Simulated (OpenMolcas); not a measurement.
**Ru⁴⁺ among point charges: CASSCF and CASPT2 levels and susceptibility**

Aim: the splitting of the states of Ru⁴⁺ in the field of 6 point charges, its lowest levels with spin-orbit coupling and its magnetic susceptibility.

Program: OpenMolcas 26.06. Level of theory: state-averaged CASSCF and CASPT2, spin-orbit coupling by RASSI with atomic mean-field integrals. These are calculated values, not measurements, unless marked.

## Step 1: The atom as given

- Species: Ru⁴⁺ (ruthenium, Z = 44, 40 electrons)
- Basis: ANO-RCC-VDZP [6s5p3d1f], 43 functions
- Scalar Hamiltonian: DKH2, point nucleus
- Inactive shells: 1s 2s 2p 3s 3p 3d 4s 4p
- Active space: 4 electrons in 5 orbitals (4d)
- Some configurations of this space: 4d4
- Orbitals: optimised for each spin and parity, averaged over all roots

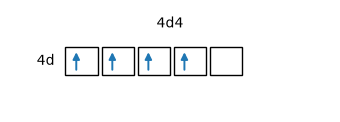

Outer shells as boxes.

The ion sits among 6 point charges of -1 e arranged as a tetragonal octahedron (D4h), 2.39 Å from the ion, with the axial distance 2.079 Å.

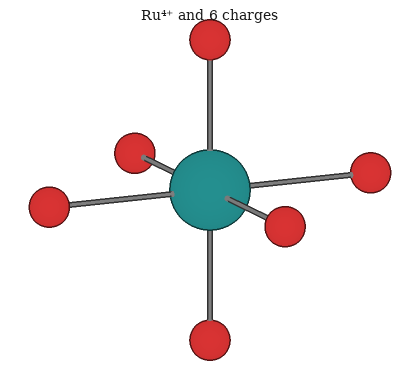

The ion and the point charges (red).

Each step is its own input file, run in one work folder so that later steps find the files of earlier ones. Labels, J, g values, rates, χT and fits are worked out afterwards by a script from the matrices that RASSI stores. The input lists half of the charges; inversion (Group=XYZ) makes the rest.

## Step 2: GATEWAY and SEWARD: basis and integrals

The input, a.inp:

```
&GATEWAY
Coord
1

Ru 0.0 0.0 0.0
Basis=ANO-RCC-VDZP
Group=XYZ
NoMove
AngMom=0.0 0.0 0.0
AMFI
XField
3 Angstrom 0
2.390000 0.000000 0.000000 -1.000000
0.000000 2.390000 0.000000 -1.000000
0.000000 0.000000 2.079300 -1.000000
&SEWARD
```

Standard output:

```text
Basis set label: RU.ANO-RCC...6S5P3D1F.

      Electronic valence basis set:
      ------------------
      Associated Effective Charge  44.000000 au
      Associated Actual Charge     44.000000 au
      Nuclear Model: Point charge

      Shell  nPrim  nBasis  Cartesian Spherical Contaminant
         s      21       6        X
         p      18       5        X
         d      13       3                 X
         f       6       1                 X
                  Relativistic Douglas-Kroll-Hess integrals:
                    - DKH order of Hamiltonian: 2
                    - DKH order of Properties : 0
                  Atomic mean-field integrals
```

## Step 3: Reference wave functions, quintets of even parity, 5 roots

The input, a.inp:

```
&RASSCF
FileOrb=start.orb
Symmetry=1
Spin=5
nActEl=4 0 0
Inactive=9 9
Ras2=5 0
CIRoot=5 5 1
SDav=5
CIMx=300
Iter=120 100
PrWF=0.3
OrbListing=Nothing
MaxOrb=0
>>> COPY $Project.JobIph JOB001
```

start.orb holds the contracted functions of the basis, ordered by shell, or the orbitals of the step before.

Standard output, shortened:

```text
[...]
      Number of active orbitals                  5
[...]
      Spin quantum number                      2.0
[...]
      Active orbitals                            5   0
[...]
      Number of CSFs                             5
      Number of root(s) required                 5
[...]
      Convergence after  7 iterations
[...]
      Natural orbitals and occupation numbers for root  1
      sym 1:   1.000000   1.000000  -0.000000   1.000000   1.000000
      Natural orbitals and occupation numbers for root  2
      sym 1:   1.000000   0.000000   1.000000   1.000000   1.000000
      Natural orbitals and occupation numbers for root  3
      sym 1:   1.000000   0.000000   1.000000   1.000000   1.000000
::    RASSCF root number  1 Total energy:  -4529.51470717
::    RASSCF root number  2 Total energy:  -4529.50020049
::    RASSCF root number  3 Total energy:  -4529.50020049
::    RASSCF root number  4 Total energy:  -4529.50004680
::    RASSCF root number  5 Total energy:  -4529.49242754
```

## Step 4: CASSCF: triplets of even parity, 45 roots

The input, a.inp:

```
&RASSCF
FileOrb=start.orb
Symmetry=1
Spin=3
nActEl=4 0 0
Inactive=9 9
Ras2=5 0
CIRoot=45 45 1
SDav=45
CIMx=300
Iter=120 100
PrWF=0.3
OrbListing=Nothing
MaxOrb=0
>>> COPY $Project.JobIph JOB002
```

Standard output, shortened:

```text
[...]
      Number of active orbitals                  5
[...]
      Spin quantum number                      1.0
[...]
      Active orbitals                            5   0
[...]
      Number of CSFs                            45
      Number of root(s) required                45
[...]
      Convergence after  7 iterations
[...]
      Natural orbitals and occupation numbers for root  1
      sym 1:   1.601973   0.263744   0.134445   0.999919   0.999919
      Natural orbitals and occupation numbers for root  2
      sym 1:   1.376751   0.544894   0.094753   1.005064   0.978538
      Natural orbitals and occupation numbers for root  3
      sym 1:   0.544894   0.978538   0.094753   1.376751   1.005064
::    RASSCF root number  1 Total energy:  -4529.42541751
::    RASSCF root number  2 Total energy:  -4529.42295271
::    RASSCF root number  3 Total energy:  -4529.42295271
[...]
::    RASSCF root number 27 Total energy:  -4529.38716574
::    RASSCF root number 28 Total energy:  -4529.38603420
::    RASSCF root number 29 Total energy:  -4529.38245065
::    RASSCF root number 30 Total energy:  -4529.38245065
```

## Step 5: Reference wave functions, singlets of even parity, 50 roots

The input, a.inp:

```
&RASSCF
FileOrb=start.orb
Symmetry=1
Spin=1
nActEl=4 0 0
Inactive=9 9
Ras2=5 0
CIRoot=50 50 1
SDav=50
CIMx=300
Iter=120 100
PrWF=0.3
OrbListing=Nothing
MaxOrb=0
>>> COPY $Project.JobIph JOB003
```

Standard output, shortened:

```text
[...]
      Number of active orbitals                  5
[...]
      Spin quantum number                      0.0
[...]
      Active orbitals                            5   0
[...]
      Number of CSFs                            50
      Number of root(s) required                50
[...]
      Convergence after  7 iterations
[...]
      Natural orbitals and occupation numbers for root  1
      sym 1:   0.998365   1.322222   0.020280   0.998365   0.660768
      Natural orbitals and occupation numbers for root  2
      sym 1:   0.999895   1.251204   0.016942   0.999895   0.732063
      Natural orbitals and occupation numbers for root  3
      sym 1:   1.251016   0.814382   0.160668   1.251016   0.522918
::    RASSCF root number  1 Total energy:  -4529.38418283
::    RASSCF root number  2 Total energy:  -4529.38397401
::    RASSCF root number  3 Total energy:  -4529.37715980
[...]
::    RASSCF root number 27 Total energy:  -4529.32350165
::    RASSCF root number 28 Total energy:  -4529.32350165
::    RASSCF root number 29 Total energy:  -4529.31547596
::    RASSCF root number 30 Total energy:  -4529.31547596
```

## Step 6: RASSI: spin-orbit coupling between the states

The input, a.inp:

```
&RASSI
NrOfJobIphs=3 5 45 50
1 2 3 4 5
1 2 3 4 5 6 7 8 9 10 11 12 13 14 15 16 17 18 19 20 21 22 23 24 25 26 27
28 29 30 31 32 33 34 35 36 37 38 39 40 41 42 43 44 45
1 2 3 4 5 6 7 8 9 10 11 12 13 14 15 16 17 18 19 20 21 22 23 24 25 26 27
28 29 30 31 32 33 34 35 36 37 38 39 40 41 42 43 44 45 46 47 48 49 50
IphNames
JOB001
JOB002
JOB003
EJob
SpinOrbit
DIPRint=1.0
SOCoupling=1000.0
Subsets=2
Property=9
'ANGMOM' 1 'ANGMOM' 2 'ANGMOM' 3 'MLTPL  1' 1 'MLTPL  1' 2 'MLTPL  1' 3
'AMFI' 1 'AMFI' 2 'AMFI' 3
SOProperty=3
'ANGMOM' 1 'ANGMOM' 2 'ANGMOM' 3
```

Standard output, shortened:

```text
SPIN-FREE ENERGIES:
  (Shifted by EMIN (a.u.) =      -4529.5147071707)
 SF State       Relative EMIN(au)   Rel lowest level(eV)    D:o, cm**(-1)      L_eff
     1             0.0000000000        0.0000000000              0.0000         2.0
     2             0.0145066854        0.3947470188           3183.8494         2.0
     3             0.0145066854        0.3947470188           3183.8494         2.0
     4             0.0146603714        0.3989290292           3217.5796         2.0
     5             0.0222796268        0.6062595290           4889.8129         2.0
     6             0.0892896562        2.4296953239          19596.8144         4.6
     7             0.0917544561        2.4967659447          20137.7754         4.7
     8             0.0917544561        2.4967659447          20137.7754         4.7
     9             0.0925165053        2.5175023589          20305.0259         4.9
    10             0.0979136595        2.6643664079          21489.5643         4.9
[...]
Eigenvalues of complex Hamiltonian:
   -----------------------------------
  (Shifted by EMIN (a.u.) =      -4529.5147071707)
 SO State       Relative EMIN(au)   Rel lowest level(eV)    D:o, cm**(-1)     J-value
     1            -0.0047070279        0.0000000000              0.0000         1.7
     2            -0.0039211959        0.0213835787            172.4702         1.8
     3            -0.0039211959        0.0213835787            172.4702         1.8
     4            -0.0018468481        0.0778294585            627.7369         2.0
     5            -0.0018227716        0.0784846131            633.0211         2.0
     6             0.0071927733        0.3238100877           2611.7045         1.1
     7             0.0082537415        0.3526805033           2844.5601         1.7
     8             0.0095360082        0.3875727573           3125.9851         1.7
     9             0.0095360082        0.3875727573           3125.9851         1.7
    10             0.0109935941        0.4272356905           3445.8882         1.9
    11             0.0116311089        0.4445833509           3585.8066         2.7
[...]
```

Time for these steps: 22 s (1 thread, shared host).

States without spin-orbit coupling:

```csv
state,degeneracy,E (cm-1),free-ion L (%)
5A1,1,0,D (100)
5E,2,3184,D (100)
5B1,1,3218,D (100)
5B2,1,4890,D (100)
3A2,1,19597,H (76)
3E,2,20138,H (85)
3A1,1,20305,H (91)
3B1,1,21490,H (92)
3B2,1,21827,H (71)
3E,2,22111,H (82)
3A2,1,22641,H (57)
3E,2,22677,H (68)
3A2,1,23814,H (47)
3E,2,24047,H (37)
3B1,1,24087,F (90)
3E,2,24900,F (82)
3A1,1,25213,G (95)
3B2,1,25443,F (72)
3E,2,26328,F (61)
3E,2,26917,G (58)
3B1,1,27001,G (98)
3A2,1,27089,G (75)
3A1,1,27115,G (89)
3A2,1,27992,P (38)
```

With spin-orbit coupling:

```csv
E (cm-1),Degeneracy,Label,2S+1,g
0.0,1,A1,5,
172.5,2,E,5,0.00 0.00 3.96
627.7,1,B1,5,
633.0,1,B2,5,
2612,1,A2,5,
2845,1,A1,5,
3126,2,E,5,0.00 0.00 0.86
3446,1,B1,5,
3586,2,E,5,0.00 0.00 4.68
4086,1,B2,5,
4163,1,A2,5,
4306,2,E,5,0.00 0.00 7.14
4469,1,A1,5,
4877,2,E,5,0.00 0.00 1.80
5045,1,B1,5,
6058,1,B2,5,
6160,2,E,5,0.00 0.00 6.53
6360,1,A2,5,
6361,1,A1,5,
19288,1,A1,3,
19713,2,E,3,0.00 0.00 2.54
20055,1,B2,3,
20347,1,B1,3,
20382,1,A2,3,
```

The table of states holds 24 of 76 computed; the rest, higher up, is left out. Principal g values are given for doublets only; a zero marks a field direction without first-order Zeeman splitting.

Powder χT (cm³ K/mol): 0.02 at 2 K, 0.06 at 5 K, 0.12 at 10 K, 0.24 at 20 K, 0.59 at 50 K, 1.04 at 100 K, 1.26 at 150 K, 1.39 at 200 K, 1.48 at 250 K, 1.56 at 300 K.

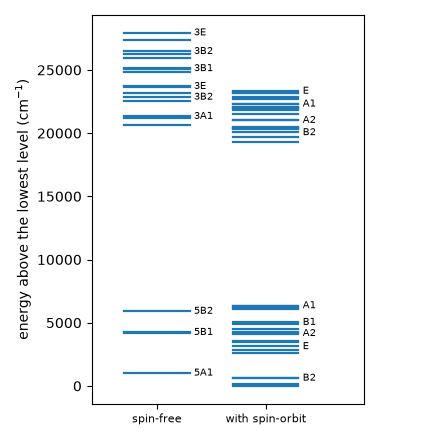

The states in the field without (left) and with (right) spin-orbit coupling.

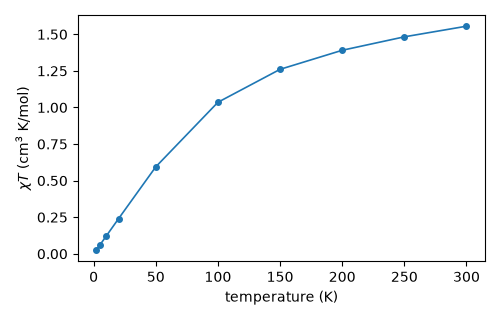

χT against temperature.

(Part 1 of 2 ends here.)

Of two timed runs behind this, the shorter needed 5.7 s of wall time and the longer 22 s, on one thread (processor not recorded).
